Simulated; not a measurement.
# interstitial H in Al2Ru: molecular dynamics, part 2 of 3

Aim: see whether the interstitial stays in its void or moves on. The start is relaxed first. Runs: 190 steps of 0.75 fs under a Langevin thermostat at 1200 K; 280 steps of 0.5 fs under a Langevin thermostat at 1680 K. The host cell (I4/mmm) has 24 atoms; the extra atom is the last.

DFT PBE, plane waves, PAW, scalar-relativistic, no spin polarisation. Earlier steps stand in the parts before.

**5. What the atoms did**

One step in 10; energies are changes from step 0; msd is the mean square displacement from the start, the centre of mass held:

| time (fs) | T (K) | potential energy change (meV/atom) | msd H (Å²) | msd Ru (Å²) | msd Al (Å²) |
| --- | --- | --- | --- | --- | --- |
| 0.0 | 1152 | 0.0 | 0.000 | 0.000 | 0.000 |
| 7.5 | 936 | 18.2 | 0.037 | 0.002 | 0.004 |
| 15.0 | 753 | 66.4 | 0.223 | 0.006 | 0.014 |
| 22.5 | 525 | 103.2 | 0.479 | 0.011 | 0.023 |
| 30.0 | 528 | 122.8 | 0.989 | 0.016 | 0.027 |
| 37.5 | 615 | 127.3 | 0.988 | 0.020 | 0.029 |
| 45.0 | 791 | 112.3 | 0.443 | 0.023 | 0.026 |
| 52.5 | 1139 | 98.4 | 0.115 | 0.026 | 0.022 |
| 60.0 | 925 | 108.3 | 0.173 | 0.027 | 0.021 |
| 67.5 | 1010 | 106.9 | 0.184 | 0.029 | 0.022 |
| 75.0 | 1001 | 105.8 | 0.126 | 0.030 | 0.021 |
| 82.5 | 1005 | 106.3 | 0.185 | 0.033 | 0.021 |
| 90.0 | 834 | 113.3 | 0.186 | 0.034 | 0.024 |
| 97.5 | 926 | 125.5 | 0.098 | 0.033 | 0.029 |
| 105.0 | 802 | 131.1 | 0.013 | 0.031 | 0.031 |
| 112.5 | 699 | 136.6 | 0.025 | 0.030 | 0.031 |
| 120.0 | 953 | 127.8 | 0.036 | 0.028 | 0.027 |
| 127.5 | 1135 | 114.2 | 0.043 | 0.028 | 0.022 |
| 135.0 | 1318 | 116.1 | 0.069 | 0.026 | 0.021 |
| 142.5 | 1264 | 127.0 | 0.021 | 0.023 | 0.025 |

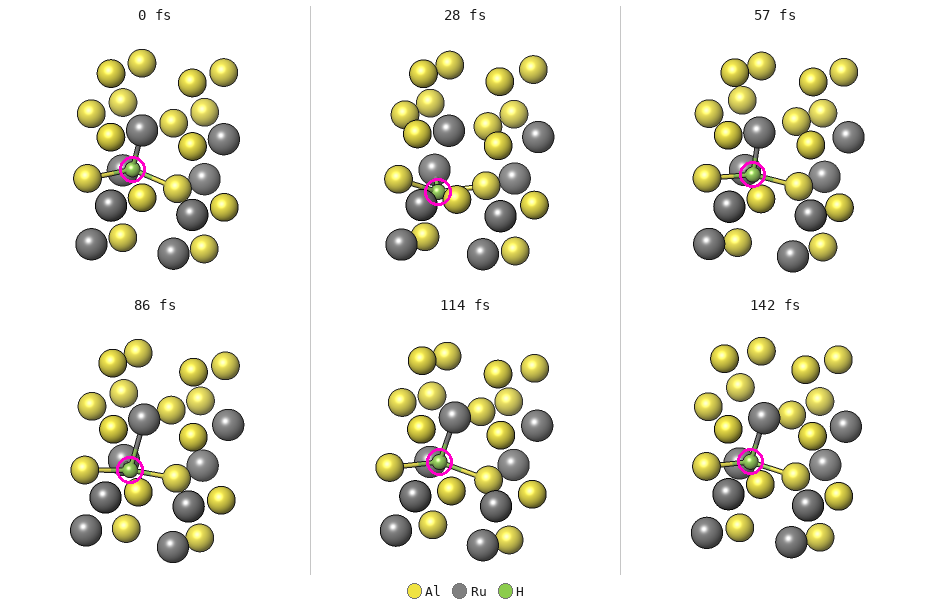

The system at six times, viewed from a free direction. Each atom of the cell is drawn once, at one copy chosen for all pictures, so bonds across the cell's faces may be missing. Atoms are followed across the cell's faces. Sticks are the contacts of the first frame, kept unless stretched by 40 %.

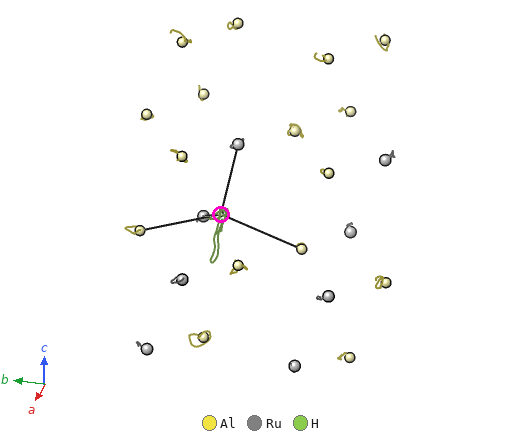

The track of every atom over the whole run, drawn from its starting place (pale balls).

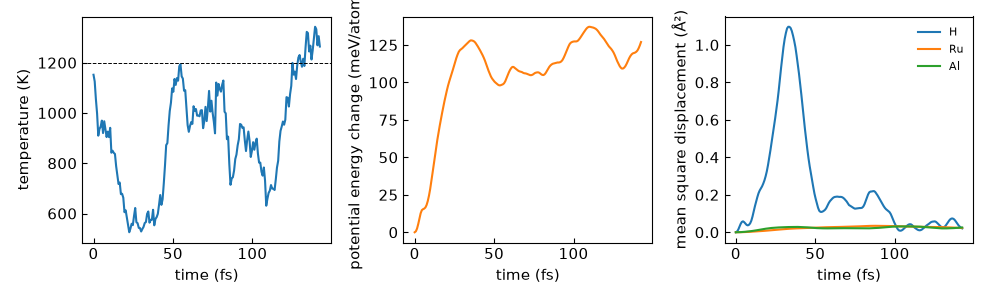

Time series of the run, each on its own scale. The dashed line is the set temperature.

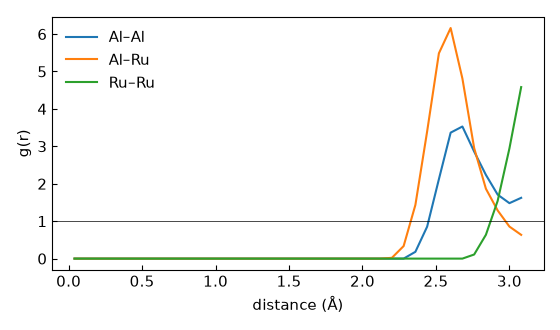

Pair distribution functions over the second half of the run, in bins of 0.08 Å, lightly smoothed, out to 3.1 Å.

First peaks of g(r) that rise above 1 (not always the tallest), and, where a minimum follows, the mean number of second-named atoms round a first-named one up to the next minimum:

| pair | peak (Å) | height | minimum (Å) | neighbours |
| --- | --- | --- | --- | --- |
| Al–Al | 2.68 | 3.5 | - | - |
| Al–Ru | 2.60 | 6.2 | - | - |

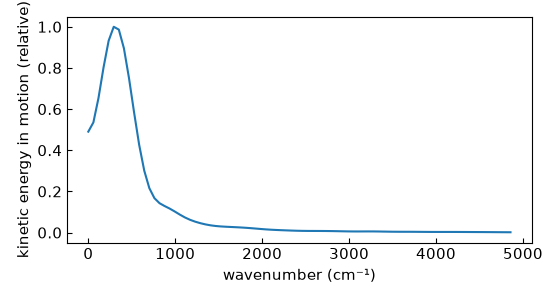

Power spectrum of the mass-weighted velocities; a run of 142 fs resolves no finer than about 470 cm⁻¹.

Maxima of the velocity power spectrum (cm⁻¹, relative height; resolution about 470 cm⁻¹): 290 (100).

**6. Snapshots as a file**

Extended XYZ, with forces in eV/Å:

```xyz
25
Lattice="6.242 0.000 0.000 0.000 6.242 0.000 0.000 0.000 8.444" Properties=species:S:1:pos:R:3:forces:R:3 pbc="T T T" time_fs=36.0 T=575 dE=3.2004
Al   -0.079    0.049    5.627   -0.062    0.148   -0.856
Al    0.122   -0.014    3.036   -1.199    0.060   -1.865
Ru    0.003   -0.197    0.138    0.804    3.240   -0.184
Al    3.241   -0.046    5.473   -0.607    1.320    1.011
Al    3.217    0.029    2.830   -0.778    0.177   -0.303
Ru    3.253   -0.026    0.141   -1.728   -0.199   -0.643
Al   -0.035    2.942    5.494    0.551    1.616    0.880
Al    0.150    3.176    2.837   -0.698   -0.880    0.429
Ru    0.091    3.247    0.008   -0.657   -2.462    0.323
Al    1.512    1.386    1.244    0.097    1.066    1.720
Al    1.598    1.403    7.194   -0.272   -0.152   -1.147
Ru    1.578    1.567    4.215    0.592   -0.021    0.510
Al    3.235    3.394    5.624    0.286   -1.716   -1.214
Al    3.101    3.196    2.890   -0.615   -1.673    0.200
Ru    3.042    3.059    0.014    0.712    1.233   -0.688
Al    4.629    1.639    1.360    1.210   -0.242    0.849
Al    4.804    1.697    7.242   -0.549   -1.091   -0.480
Ru    4.673    1.629    4.138   -0.139   -0.555    0.352
Al    1.651    4.570    1.429   -0.267    1.580   -0.771
Al    1.495    4.841    6.998    0.035   -0.372    0.623
Ru    1.548    4.698    4.254    0.002   -0.326    0.488
Al    4.702    4.500    1.418    0.003    1.082    0.237
Al    4.722    4.862    7.266   -0.204   -1.647   -1.302
Ru    4.524    4.693    4.124    3.566    0.078    0.383
H     2.224    3.129    6.865   -0.082   -0.265    1.450
25
Lattice="6.242 0.000 0.000 0.000 6.242 0.000 0.000 0.000 8.444" Properties=species:S:1:pos:R:3:forces:R:3 pbc="T T T" time_fs=71.2 T=968 dE=2.6370
Al    0.019    0.161    5.434   -0.883   -0.686    0.216
Al   -0.027   -0.037    2.816    1.249   -0.587    0.566
Ru    0.013   -0.172    0.185   -0.220    2.245   -1.012
Al    3.190    0.102    5.634    0.495   -0.472   -0.487
Al    3.119    0.052    2.868   -0.231    0.071   -0.314
Ru    3.071    0.028    0.139    1.078    0.198   -1.495
Al    0.142    3.237    5.470   -0.995   -0.775    0.735
Al    0.189    3.147    2.899   -0.854    0.939   -0.036
Ru    0.101    3.084    0.012   -1.742    0.197    0.290
Al    1.475    1.612    1.474    1.047   -0.910   -1.075
Al    1.506    1.406    7.075    0.209   -0.550    0.423
Ru    1.691    1.536    4.195   -1.576    1.258    0.698
Al    3.413    3.083    5.561   -2.071    0.878    0.621
Al    3.114    3.101    2.926   -0.156    0.617   -0.443
Ru    2.926    3.086   -0.107    3.034    0.340    0.667
Al    4.780    1.463    1.503   -0.692    1.445   -1.490
Al    4.769    1.531    7.167    0.032    0.038    0.638
Ru    4.686    1.668    4.165    1.513   -1.254   -0.320
Al    1.758    4.726    1.353   -1.236   -0.823    0.535
Al    1.488    4.904    6.979    0.538   -0.227    0.523
Ru    1.585    4.815    4.334    0.504   -0.972   -1.129
Al    4.677    4.594    1.430   -0.374   -0.229   -0.528
Al    4.713    4.642    7.135    0.090    0.609    0.498
Ru    4.625    4.837    4.079    1.224   -1.763    1.704
H     1.593    3.110    7.269    0.016    0.413    0.213
25
Lattice="6.242 0.000 0.000 0.000 6.242 0.000 0.000 0.000 8.444" Properties=species:S:1:pos:R:3:forces:R:3 pbc="T T T" time_fs=106.5 T=751 dE=3.3363
Al   -0.157    0.089    5.545    0.905    0.533   -0.140
Al    0.111   -0.062    2.699   -1.267    0.532    1.298
Ru   -0.088   -0.128    0.176    1.083    1.516   -0.902
Al    3.243    0.217    5.508    0.776   -1.225   -0.180
Al    3.078    0.206    2.872    1.127   -1.488   -0.182
Ru    3.019    0.078    0.130    1.437   -0.374   -0.090
Al    0.138    3.125    5.498   -0.312    0.330    0.465
Al    0.081    3.315    2.822   -1.010   -0.750    0.927
Ru    0.017    3.006    0.158    0.546    1.931   -1.395
Al    1.534    1.632    1.448    0.085   -0.287   -0.550
Al    1.655    1.359    7.069   -1.567    1.185    0.584
Ru    1.604    1.547    4.174   -0.756    2.167    0.616
Al    3.062    3.055    5.700    0.651    1.212   -1.169
Al    3.225    3.110    2.804   -0.689    0.600    2.313
Ru    3.141    3.199   -0.038   -0.823   -0.506   -0.741
Al    4.581    1.706    1.260    1.056   -1.473    1.771
Al    4.806    1.548    7.217   -0.416    0.226   -0.696
Ru    4.765    1.766    4.161   -0.477   -1.333    0.213
Al    1.638    4.583    1.439    0.322    1.155   -1.007
Al    1.609    5.069    7.043   -0.412   -1.396   -0.491
Ru    1.517    4.910    4.352    1.902   -2.127   -0.670
Al    4.476    4.653    1.348    1.506    1.281    0.545
Al    4.854    4.596    7.115   -0.659    0.314   -0.317
Ru    4.822    4.870    4.205   -2.537   -1.599   -0.292
H     1.641    3.308    7.598   -0.469   -0.425    0.089
25
Lattice="6.242 0.000 0.000 0.000 6.242 0.000 0.000 0.000 8.444" Properties=species:S:1:pos:R:3:forces:R:3 pbc="T T T" time_fs=142.5 T=1264 dE=3.1740
Al   -0.174    0.233    5.493    1.574   -1.665    1.717
Al    0.038    0.197    2.984    0.317   -0.889   -1.750
Ru   -0.113   -0.054    0.082    1.287    1.258   -0.303
Al    3.243    0.142    5.619   -1.385   -0.083   -1.146
Al    3.279    0.138    2.977   -1.514   -0.204   -0.251
Ru    3.091   -0.022    0.194    2.160    1.738   -1.946
Al    0.067    3.169    5.753   -0.274    0.436   -0.913
Al   -0.041    3.153    2.926    1.672    1.170   -0.377
Ru    0.072    3.019    0.154    0.199    1.842   -1.401
Al    1.756    1.576    1.389   -1.269    0.473    0.467
Al    1.560    1.465    7.117   -0.139   -0.849    0.252
Ru    1.465    1.657    4.251    2.276    0.360    0.895
Al    3.048    3.252    5.519    0.380   -0.432    1.094
Al    3.003    3.240    3.025    0.535    0.310   -0.961
Ru    3.296    3.208   -0.042   -1.786   -0.250    0.462
Al    4.704    1.816    1.498   -0.513   -1.394   -0.734
Al    4.661    1.565    7.115    0.351    0.658    1.290
Ru    4.778    1.708    4.211   -2.454    0.369    0.654
Al    1.682    4.774    1.292   -1.595   -0.888    2.050
Al    1.608    4.863    7.144   -0.691    0.974   -0.749
Ru    1.516    4.868    4.265    0.529   -0.999    0.666
Al    4.781    4.895    1.613   -0.403   -1.573   -1.401
Al    4.602    4.797    6.967    0.973   -0.434    1.666
Ru    4.708    4.761    4.267   -0.225    0.127    0.089
H     1.672    3.161    7.593   -0.005   -0.053    0.630
```

Reading of run 1. Against a set 1200 K the second half averages 981 K with a spread of 191 K (in equilibrium 25 atoms would scatter by about 196 K, over a far longer run). The farthest move is 1.05 Å against a mean nearest distance of 2.6 Å: a large displacement, and the run is too short to tell whether atoms leave their places. The interstitial H25 strays up to 1.04 Å from where this run began and ends 0.15 Å from it (the host's drift taken out).

**7. Run 2**

280 steps of 0.5 fs under a Langevin thermostat at 1680 K, starting from the last frame of an earlier run, with new velocities.

The input, input.yaml:

```yaml
accuracy: low
crystal:
  lattice:
    - [6.241686, 0.0, 0.0]
    - [0.0, 6.241686, 0.0]
    - [0.0, 0.0, 8.443611]
  atoms:
    - { symbol: Al, position: [-0.02793393, 0.03735913, 0.65053395] }
    - { symbol: Al, position: [0.00616341, 0.03163406, 0.35344667] }
    - { symbol: Ru, position: [-0.01806747, -0.00867952, 0.00974753] }
    - { symbol: Al, position: [0.5195844, 0.02281899, 0.66549128] }
    - { symbol: Al, position: [0.52534765, 0.02205645, 0.35253149] }
    - { symbol: Ru, position: [0.49519745, -0.0035405, 0.02301174] }
    - { symbol: Al, position: [0.01069118, 0.50769008, 0.68137926] }
    - { symbol: Al, position: [-0.00661827, 0.50518155, 0.34656411] }
    - { symbol: Ru, position: [0.01155616, 0.48377132, 0.01829345] }
    - { symbol: Al, position: [0.28137652, 0.25250254, 0.16449078] }
    - { symbol: Al, position: [0.24992819, 0.23474647, 0.8428275] }
    - { symbol: Ru, position: [0.23474403, 0.2654769, 0.50346625] }
    - { symbol: Al, position: [0.48838075, 0.52095859, 0.65365479] }
    - { symbol: Al, position: [0.48107399, 0.51917158, 0.35828027] }
    - { symbol: Ru, position: [0.52814122, 0.51388551, -0.0049537] }
    - { symbol: Al, position: [0.75366051, 0.29100821, 0.1773991] }
    - { symbol: Al, position: [0.74680856, 0.25067117, 0.84266689] }
    - { symbol: Ru, position: [0.76554991, 0.27364802, 0.4987042] }
    - { symbol: Al, position: [0.26943753, 0.76487051, 0.15303624] }
    - { symbol: Al, position: [0.2576377, 0.77905178, 0.84603326] }
    - { symbol: Ru, position: [0.24285762, 0.77994991, 0.50512632] }
    - { symbol: Al, position: [0.76596281, 0.7842839, 0.19106401] }
    - { symbol: Al, position: [0.73729446, 0.76856926, 0.82516069] }
    - { symbol: Ru, position: [0.75433552, 0.76282309, 0.50534849] }
    - { symbol: H, position: [0.26781271, 0.506418, 0.89925691] }
basis:
  ecutwfc: 420.0
kpoints:
  mp_grid: { grid: [2, 2, 2] }
hamiltonian:
  xc: pbe
scf:
  occupations: { method: fermi_dirac, width: 0.05 }
  lower_state_search: "off"
md:
  timestep: 0.5
  n_steps: 280
  ensemble: nvt_langevin
  temperature: 1680.0
  initial_velocities: maxwell_boltzmann
  seed: 591234
  friction: 0.05
```

Run with:

```bash
dft run input.yaml --threads 2 --pin off --max-ram 5120MiB --backend cpu --events-out ev --progress --plain --runs-dir out
```

The program printed, shortened:

```text
Warning: md: disabling space-group detection — thermal motion breaks the input geometry's symmetry, so no spatial operation reduces the k-mesh or symmetrises the density; time reversal is kept, so that k and −k are solved as one point where they differ and the mesh holds both, and exact [...]
Warning: RAYON_NUM_THREADS=2 ignored (pool sized by the plan → 2); use --threads N
[...]
Pseudopotentials: kind: paw
Pseudopotential: Al, paw, valence charge 3, recommended cutoff 420 eV (normal), Al.paw
Pseudopotential: Ru, paw, valence charge 16, recommended cutoff 420 eV (normal), Ru.paw
[...]
md step     9: t =     4.50 fs  T =  1219.7 K  F+E_penalty+E_count = -55655.97150255 eV  E_kin = 3.941496 eV  (5 SCF iters)
[...]
md step    18: t =     9.00 fs  T =  1268.7 K  F+E_penalty+E_count = -55655.76598167 eV  E_kin = 4.099672 eV  (5 SCF iters)
[...]
md step    27: t =    13.50 fs  T =  1801.7 K  F+E_penalty+E_count = -55655.64297543 eV  E_kin = 5.822061 eV  (5 SCF iters)
[...]
md step    36: t =    18.00 fs  T =  1352.8 K  F+E_penalty+E_count = -55655.43871871 eV  E_kin = 4.371586 eV  (5 SCF iters)
md step    37: t =    18.50 fs  T =  1432.8 K  F+E_penalty+E_count = -55655.44902388 eV  E_kin = 4.630028 eV  (5 SCF iters)
```

**8. The output, continued: dynamics from the last frame of the run before**

The log, continued, shortened:

```text
md step    38: t =    19.00 fs  T =  1457.3 K  F+E_penalty+E_count = -55655.48109460 eV  E_kin = 4.709344 eV  (5 SCF iters)
[...]
md step    61: t =    30.50 fs  T =  1163.3 K  F+E_penalty+E_count = -55655.77772393 eV  E_kin = 3.759255 eV  (5 SCF iters)
[...]
md step    84: t =    42.00 fs  T =  1442.3 K  F+E_penalty+E_count = -55654.68832249 eV  E_kin = 4.660851 eV  (5 SCF iters)
[...]
  atom   3  Ru     0.30287917    -0.20177424    -2.05134722
  atom   4  Al    -0.11600440    -0.44142800     0.40603491
  atom   5  Al    -0.24701879     0.30599555     2.12759413
  atom   6  Ru    -0.52683999     0.40461424     0.65380879
  atom   7  Al     1.65492652    -1.06132949     0.89013254
  atom   8  Al    -0.68816865     0.00544172    -1.24619876
[...]
--- MD trajectory: 280 steps, t = 0.0 → 140.0 fs ---
  final state: T = 1534.1 K   F+E_penalty+E_count = -55654.16371220 eV   E_kin = 4.957469 eV
```

Run time: 25 min. Hardware: 2 threads of Intel Xeon Platinum 8259CL at 2.50GHz (Skylake/Cascade Lake), shared host; peak memory 1.1 GiB.

**9. The trajectory**

The trajectory, every 21 steps (energies from step 0); msd is the mean square displacement from the start, the centre of mass held:

| time (fs) | T (K) | potential energy change (meV/atom) | msd H (Å²) | msd Al (Å²) | msd Ru (Å²) |
| --- | --- | --- | --- | --- | --- |
| 0.0 | 1613 | 0.0 | 0.000 | 0.000 | 0.000 |
| 10.5 | 1311 | 20.9 | 0.521 | 0.011 | 0.002 |
| 21.0 | 1444 | 24.5 | 1.065 | 0.030 | 0.010 |
| 31.5 | 1304 | 23.2 | 0.784 | 0.055 | 0.019 |
| 42.0 | 1442 | 64.7 | 0.444 | 0.084 | 0.026 |
| 52.5 | 1837 | 89.7 | 0.272 | 0.100 | 0.030 |
| 63.0 | 1822 | 99.2 | 0.302 | 0.100 | 0.032 |
| 73.5 | 2496 | 69.3 | 0.055 | 0.085 | 0.039 |
| 84.0 | 1609 | 87.9 | 0.097 | 0.080 | 0.045 |
| 94.5 | 1679 | 112.3 | 0.492 | 0.077 | 0.048 |
| 105.0 | 1874 | 82.5 | 0.561 | 0.073 | 0.044 |
| 115.5 | 1882 | 24.3 | 0.715 | 0.062 | 0.043 |
| 126.0 | 1588 | 53.9 | 1.185 | 0.072 | 0.050 |
| 136.5 | 1651 | 73.2 | 0.445 | 0.089 | 0.056 |
| 140.0 | 1534 | 85.7 | 0.243 | 0.091 | 0.057 |

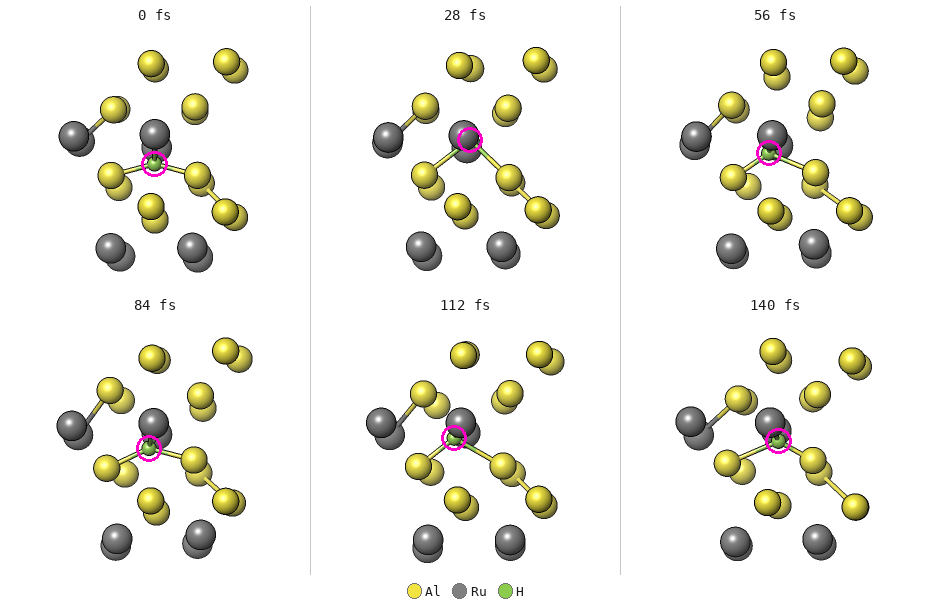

The system at six times, viewed from a free direction. Each atom of the cell is drawn once, at one copy chosen for all pictures, so bonds across the cell's faces may be missing. Atoms are followed across the cell's faces. Sticks are the contacts of the first frame, kept unless stretched by 40 %.

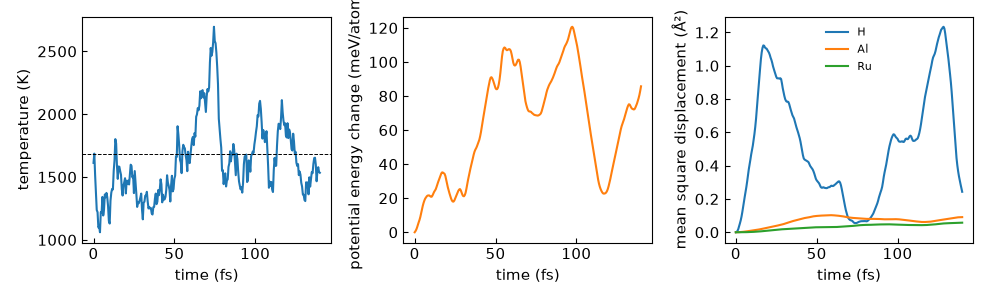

Traces against time; each panel has its own scale. The dashed line is the set temperature.

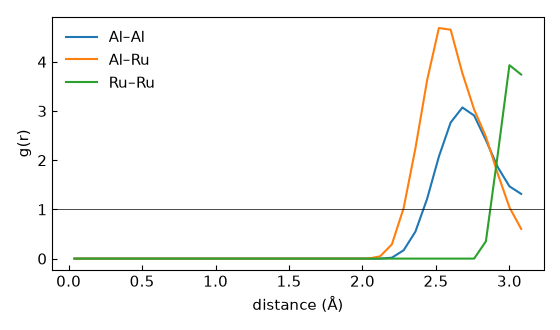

Pair distribution functions over the second half of the run, in bins of 0.08 Å, lightly smoothed, out to 3.1 Å.

First peaks of g(r) that rise above 1 (not always the tallest), and, where a minimum follows, the mean number of second-named atoms round a first-named one up to the next minimum:

| pair | peak (Å) | height | minimum (Å) | neighbours |
| --- | --- | --- | --- | --- |
| Al–Al | 2.68 | 3.1 | - | - |
| Al–Ru | 2.52 | 4.7 | - | - |

[end of part 2 of 3]
